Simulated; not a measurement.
**Cis-HfF2(guanMe)2 (C₁₀H₂₄F₂HfN₆): a spread of methods and bases**

How do the results and run time of cis-HfF2(guanMe)2 (C₁₀H₂₄F₂HfN₆) respond when the settings are drawn wide?

Method: the settings change from run to run; program: unnamed code, Gaussian basis.

## 1. The molecule

An earlier r2SCAN-D4/def2-SVP relaxation fixed the geometry. Hf takes a core potential in def2 sets; no spin-orbit term is included.

43 atoms, charge 0, spin multiplicity 1.

Atoms are counted from 1 here; the program's logs count them from 0.

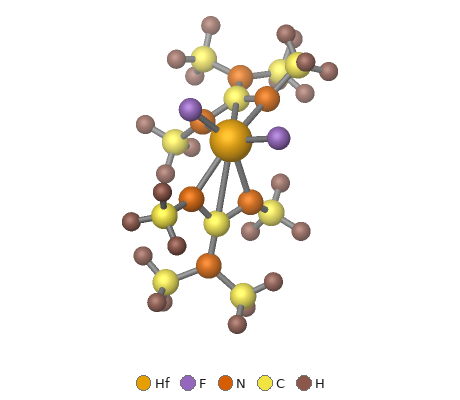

The structure; hafnium amber, fluorine purple, nitrogen orange, carbon yellow, hydrogen brown.

As a file:

```xyz
43
charge 0, multiplicity 1
Hf    1.3222   -0.0018    1.3204
F     1.3156   -0.6550    3.1551
F     3.1583    0.6477    1.3151
N    -0.8922    0.4443    1.1997
C    -2.0350   -0.2254    0.6270
C    -0.7002    1.7646    1.1002
N    -1.7208    2.6781    0.9700
C    -3.0058    2.4725    1.6050
C    -1.5573    3.9075    0.2241
N     0.6037    2.0957    1.1359
C     1.0965    3.3771    1.5915
H    -2.5061    0.3631   -0.1846
H    -2.8221   -0.4579    1.3698
H    -1.7115   -1.1909    0.2005
H    -2.9403    1.6349    2.3109
H    -3.2842    3.3775    2.1763
H    -3.8155    2.2657    0.8789
H    -0.6521    3.8511   -0.3933
H    -1.4895    4.8005    0.8742
H    -2.4218    4.0443   -0.4511
H     2.0743    3.2314    2.0756
H     1.2567    4.0987    0.7692
H     0.4179    3.8495    2.3260
N     1.1284   -2.0979    0.5995
C     1.5737   -3.3827    1.0925
C     1.0979   -1.7653   -0.7040
N     0.9642   -2.6768   -1.7260
C     0.2101   -3.9015   -1.5657
C     1.6039   -2.4741   -3.0091
N     1.2059   -0.4453   -0.8946
C     0.6396    0.2290   -2.0379
H     2.3061   -3.8602    0.4151
H     0.7458   -4.0984    1.2507
H     2.0568   -3.2411    2.0714
H    -0.4090   -3.8423   -0.6619
H    -0.4640   -4.0331   -2.4319
H     0.8543   -4.7987   -1.4974
H     2.3145   -1.6407   -2.9411
H     0.8812   -2.2624   -3.8206
H     2.1707   -3.3822   -3.2867
H     0.2189    1.1970   -1.7144
H     1.3854    0.4572   -2.8235
H    -0.1750   -0.3537   -2.5109
```

## 2. PBE0/def2-mTZVP

Options: charge +1, multiplicity 2, restricted open-shell orbitals, density fitting with def2-universal-jkfit.

Input file in.yaml:

```yaml
crystal:
  periodic: [false, false, false]
  atoms:
    - {symbol: Hf, position_ang: [1.322193, -0.001804, 1.320370]}
    - {symbol: F, position_ang: [1.315556, -0.655032, 3.155077]}
    - {symbol: F, position_ang: [3.158303, 0.647668, 1.315142]}
    - {symbol: N, position_ang: [-0.892242, 0.444294, 1.199732]}
    - {symbol: C, position_ang: [-2.035045, -0.225377, 0.627002]}
    - {symbol: C, position_ang: [-0.700175, 1.764636, 1.100239]}
    - {symbol: N, position_ang: [-1.720829, 2.678118, 0.970007]}
    - {symbol: C, position_ang: [-3.005808, 2.472508, 1.605003]}
    - {symbol: C, position_ang: [-1.557319, 3.907471, 0.224139]}
    - {symbol: N, position_ang: [0.603735, 2.095741, 1.135908]}
    - {symbol: C, position_ang: [1.096493, 3.377093, 1.591480]}
    - {symbol: H, position_ang: [-2.506085, 0.363072, -0.184649]}
    - {symbol: H, position_ang: [-2.822075, -0.457902, 1.369844]}
    - {symbol: H, position_ang: [-1.711541, -1.190914, 0.200517]}
    - {symbol: H, position_ang: [-2.940324, 1.634927, 2.310940]}
    - {symbol: H, position_ang: [-3.284221, 3.377509, 2.176325]}
    - {symbol: H, position_ang: [-3.815513, 2.265670, 0.878938]}
    - {symbol: H, position_ang: [-0.652139, 3.851114, -0.393266]}
    - {symbol: H, position_ang: [-1.489493, 4.800451, 0.874228]}
    - {symbol: H, position_ang: [-2.421803, 4.044283, -0.451083]}
    - {symbol: H, position_ang: [2.074343, 3.231436, 2.075605]}
    - {symbol: H, position_ang: [1.256724, 4.098690, 0.769150]}
    - {symbol: H, position_ang: [0.417892, 3.849523, 2.325995]}
    - {symbol: N, position_ang: [1.128431, -2.097911, 0.599517]}
    - {symbol: C, position_ang: [1.573679, -3.382729, 1.092456]}
    - {symbol: C, position_ang: [1.097900, -1.765312, -0.704017]}
    - {symbol: N, position_ang: [0.964191, -2.676816, -1.726032]}
    - {symbol: C, position_ang: [0.210133, -3.901542, -1.565669]}
    - {symbol: C, position_ang: [1.603879, -2.474050, -3.009144]}
    - {symbol: N, position_ang: [1.205903, -0.445324, -0.894574]}
    - {symbol: C, position_ang: [0.639620, 0.228983, -2.037931]}
    - {symbol: H, position_ang: [2.306068, -3.860194, 0.415080]}
    - {symbol: H, position_ang: [0.745806, -4.098410, 1.250726]}
    - {symbol: H, position_ang: [2.056848, -3.241070, 2.071357]}
    - {symbol: H, position_ang: [-0.409026, -3.842302, -0.661864]}
    - {symbol: H, position_ang: [-0.463970, -4.033063, -2.431864]}
    - {symbol: H, position_ang: [0.854347, -4.798745, -1.497377]}
    - {symbol: H, position_ang: [2.314511, -1.640666, -2.941133]}
    - {symbol: H, position_ang: [0.881201, -2.262374, -3.820644]}
    - {symbol: H, position_ang: [2.170662, -3.382177, -3.286721]}
    - {symbol: H, position_ang: [0.218883, 1.197013, -1.714433]}
    - {symbol: H, position_ang: [1.385355, 0.457233, -2.823476]}
    - {symbol: H, position_ang: [-0.175026, -0.353730, -2.510908]}
basis:
  gaussian: {orbitals: def2-mTZVP, fitting: {mean_field: def2-universal-jkfit}}
total_charge: 1
magnetization: {spin_polarized: false, initial_magnetization: 1}
hamiltonian: {xc: {name: PBE0}}
scf: {omitted_lower_state_checks: [starts]}
output: {forces: true}
```

On the command line:

```bash
$ dft run in.yaml --threads 2 --pin off --events-out ev --progress --plain --max-ram 32768MiB --backend cuda --devices 0, --max-vram 18GiB
```

What it wrote, shortened:

```text
Functional definition: PBE0
  name "PBE0"
  cite "Adamo & Barone, J. Chem. Phys. 110, 6158 (1999) doi:10.1063/1.478522"
  cite "Perdew, Burke & Ernzerhof, Phys. Rev. Lett. 77, 3865 (1996) doi:10.1103/PhysRevLett.77.3865"
  parent pbe
[...]
2025 factors; integrals over basis functions are off by at most 1.6e0 eV
[...]
mean field -26420.43411522 eV, -970.9330453210 hartree, gradient 3.6e-5 eV, S^2 0.750000; 0 other end points of the search recorded, 0 dependent functions left out
[...]
reference -26420.43417498 eV, -970.9330475170 hartree; 78, 77 occupied and 372, 373 virtual orbitals, 2025 factors
Total energy: -26420.43417498 eV, -970.9330475170 hartree
Atom 0 at     1.322193    -0.001804     1.320370 Å, force     1.331032     0.001699     1.333829 eV/Å
Atom 1 at     1.315556    -0.655032     3.155077 Å, force    -0.100851     0.196567    -0.610754 eV/Å
Atom 2 at     3.158303     0.647668     1.315142 Å, force    -0.611294    -0.195743    -0.101090 eV/Å
Atom 3 at    -0.892242     0.444294     1.199732 Å, force     0.249348    -0.428748    -0.756022 eV/Å
Atom 4 at    -2.035045    -0.225377     0.627002 Å, force    -0.381674    -0.098676    -0.133335 eV/Å
Atom 5 at    -0.700175     1.764636     1.100239 Å, force    -1.069617     1.857767    -0.091579 eV/Å
Atom 6 at    -1.720829     2.678118     0.970007 Å, force     0.726758    -0.760455     0.053225 eV/Å
[...]
Atom 27 at     0.210133    -3.901542    -1.565669 Å, force    -0.207688    -0.444009     0.113421 eV/Å
Atom 28 at     1.603879    -2.474050    -3.009144 Å, force     0.219905     0.111658    -0.459192 eV/Å
Atom 29 at     1.205903    -0.445324    -0.894574 Å, force    -0.755274     0.429109     0.247810 eV/Å
Atom 30 at     0.639620     0.228983    -2.037931 Å, force    -0.131341     0.100652    -0.381060 eV/Å
Atom 31 at     2.306068    -3.860194     0.415080 Å, force    -0.315911     0.230041     0.148373 eV/Å
Atom 32 at     0.745806    -4.098410     1.250726 Å, force     0.224949     0.294090    -0.055276 eV/Å
Atom 33 at     2.056848    -3.241070     2.071357 Å, force    -0.233424     0.040583    -0.289926 eV/Å
Atom 34 at    -0.409026    -3.842302    -0.661864 Å, force     0.139455    -0.074955    -0.304314 eV/Å
Atom 35 at    -0.463970    -4.033063    -2.431864 Å, force     0.269360     0.094233     0.306486 eV/Å
Atom 36 at     0.854347    -4.798745    -1.497377 Å, force    -0.211659     0.363056    -0.032448 eV/Å
Atom 37 at     2.314511    -1.640666    -2.941133 Å, force    -0.158308    -0.306971    -0.096910 eV/Å
Atom 38 at     0.881201    -2.262374    -3.820644 Å, force     0.230178    -0.104983     0.344833 eV/Å
Atom 39 at     2.170662    -3.382177    -3.286721 Å, force    -0.216286     0.349672     0.144010 eV/Å
Atom 40 at     0.218883     1.197013    -1.714433 Å, force     0.276993    -0.296734    -0.045555 eV/Å
Atom 41 at     1.385355     0.457233    -2.823476 Å, force    -0.196738    -0.077671     0.347113 eV/Å
Atom 42 at    -0.175026    -0.353730    -2.510908 Å, force     0.388085     0.127699     0.193426 eV/Å
Dipole moment:    -1.453734     0.001624    -1.452590 e Å
Checks for a lower state left out: starts
```

Run time: 14 s. Hardware: 1 × H100 (card shared with other runs) with 2 threads of AMD EPYC 7R13, shared host.

Largest force 2.147 eV/Å.

## 3. revPBE/def2-mTZVP

This run has atoms shaken by 0.15 Å, density fitting with def2-universal-jkfit.

Input file in.yaml:

```yaml
crystal:
  periodic: [false, false, false]
  atoms:
    - {symbol: Hf, position_ang: [1.606184, 0.126795, 1.412510]}
    - {symbol: F, position_ang: [1.386399, -0.759698, 3.328907]}
    - {symbol: F, position_ang: [3.227042, 0.771191, 1.245958]}
    - {symbol: N, position_ang: [-0.893951, 0.305061, 1.129627]}
    - {symbol: C, position_ang: [-2.060749, -0.287574, 0.781578]}
    - {symbol: C, position_ang: [-0.873116, 1.528173, 0.993249]}
    - {symbol: N, position_ang: [-1.658312, 2.606849, 1.273238]}
    - {symbol: C, position_ang: [-3.057760, 2.415758, 1.475989]}
    - {symbol: C, position_ang: [-1.780060, 4.093967, -0.061379]}
    - {symbol: N, position_ang: [0.599529, 1.957145, 0.983219]}
    - {symbol: C, position_ang: [1.387538, 3.500615, 1.552947]}
    - {symbol: H, position_ang: [-2.519707, 0.331515, -0.104484]}
    - {symbol: H, position_ang: [-3.111050, -0.454345, 1.583845]}
    - {symbol: H, position_ang: [-1.786471, -1.103967, 0.373082]}
    - {symbol: H, position_ang: [-2.971309, 1.613295, 2.152444]}
    - {symbol: H, position_ang: [-3.239257, 3.314809, 2.162193]}
    - {symbol: H, position_ang: [-3.895099, 2.141641, 0.575773]}
    - {symbol: H, position_ang: [-0.597341, 3.966455, -0.359383]}
    - {symbol: H, position_ang: [-1.336637, 4.634251, 0.692946]}
    - {symbol: H, position_ang: [-2.339611, 3.590904, -0.550447]}
    - {symbol: H, position_ang: [1.495911, 3.489292, 2.073625]}
    - {symbol: H, position_ang: [1.103355, 4.201100, 0.610466]}
    - {symbol: H, position_ang: [0.608018, 3.832211, 2.074562]}
    - {symbol: N, position_ang: [1.330518, -2.229756, 0.463367]}
    - {symbol: C, position_ang: [1.393154, -3.386604, 0.935427]}
    - {symbol: C, position_ang: [0.871972, -1.842437, -1.009608]}
    - {symbol: N, position_ang: [0.798967, -2.520212, -1.882230]}
    - {symbol: C, position_ang: [0.260552, -4.102344, -1.597755]}
    - {symbol: C, position_ang: [1.543671, -2.910602, -3.020426]}
    - {symbol: N, position_ang: [1.303599, -0.249128, -1.147880]}
    - {symbol: C, position_ang: [0.487991, 0.318143, -2.037156]}
    - {symbol: H, position_ang: [2.191061, -3.849066, 0.366236]}
    - {symbol: H, position_ang: [0.794305, -4.208355, 1.340922]}
    - {symbol: H, position_ang: [2.153551, -3.211664, 2.159745]}
    - {symbol: H, position_ang: [-0.343938, -4.125338, -0.826819]}
    - {symbol: H, position_ang: [-0.405448, -3.693572, -2.377374]}
    - {symbol: H, position_ang: [0.774669, -4.868573, -1.437601]}
    - {symbol: H, position_ang: [2.141276, -1.354036, -3.124477]}
    - {symbol: H, position_ang: [0.967608, -2.213947, -3.725467]}
    - {symbol: H, position_ang: [2.276004, -3.400257, -3.229129]}
    - {symbol: H, position_ang: [0.123190, 1.202796, -1.649678]}
    - {symbol: H, position_ang: [1.373352, 0.461713, -2.889147]}
    - {symbol: H, position_ang: [-0.552352, -0.646512, -2.494105]}
basis:
  gaussian: {orbitals: def2-mTZVP, fitting: {mean_field: def2-universal-jkfit}}
hamiltonian: {xc: {name: revPBE}}
output: {forces: true}
```

Launched as before.

What it wrote, shortened:

```text
Functional definition: revPBE
  name "revPBE"
  cite "Zhang & Yang, Phys. Rev. Lett. 80, 890 (1998) doi:10.1103/PhysRevLett.80.890"
  cite "Perdew, Burke & Ernzerhof, Phys. Rev. Lett. 77, 3865 (1996) doi:10.1103/PhysRevLett.77.3865"
[...]
2025 factors; integrals over basis functions are off by at most 1.6e0 eV
[...]
mean field -26399.56264595 eV, -970.1660329724 hartree, gradient 1.4e-5 eV, S^2 0.000000; 1 other end points of the search recorded, 0 dependent functions left out
[...]
reference -26399.56275305 eV, -970.1660369081 hartree; 78, 78 occupied and 372, 372 virtual orbitals, 2025 factors
Total energy: -26399.56275305 eV, -970.1660369081 hartree
Atom 0 at     1.606184     0.126795     1.412510 Å, force    -7.377604    -4.536386    -0.522677 eV/Å
Atom 1 at     1.386399    -0.759698     3.328907 Å, force     0.356466     1.179580    -1.622339 eV/Å
[...]
Atom 33 at     2.153551    -3.211664     2.159745 Å, force    -1.760475    -0.612500    -2.629502 eV/Å
Atom 34 at    -0.343938    -4.125338    -0.826819 Å, force    -3.303344     0.720470     4.602050 eV/Å
Atom 35 at    -0.405448    -3.693572    -2.377374 Å, force    -0.417632    -2.989198    -0.749829 eV/Å
Atom 36 at     0.774669    -4.868573    -1.437601 Å, force     5.688886    -6.405002    -0.362968 eV/Å
Atom 37 at     2.141276    -1.354036    -3.124477 Å, force     0.028971    -2.958367     0.324673 eV/Å
Atom 38 at     0.967608    -2.213947    -3.725467 Å, force     0.663576    -2.465233    -1.250584 eV/Å
Atom 39 at     2.276004    -3.400257    -3.229129 Å, force     8.659193    -6.538000    -1.508608 eV/Å
Atom 40 at     0.123190     1.202796    -1.649678 Å, force    -1.492388     2.411496     0.194704 eV/Å
Atom 41 at     1.373352     0.461713    -2.889147 Å, force    -3.028827     0.670598     0.032843 eV/Å
Atom 42 at    -0.552352    -0.646512    -2.494105 Å, force     2.196737     3.003134     0.613280 eV/Å
Dipole moment:    -0.911399     0.152753    -0.765891 e Å
```

Run time: 11 s. Hardware: 1 × H100 (card shared with other runs) with 2 threads of AMD EPYC 7R13, shared host.

Largest force 139.937 eV/Å, dipole 5.76 D.

[end of part 1 of 2]
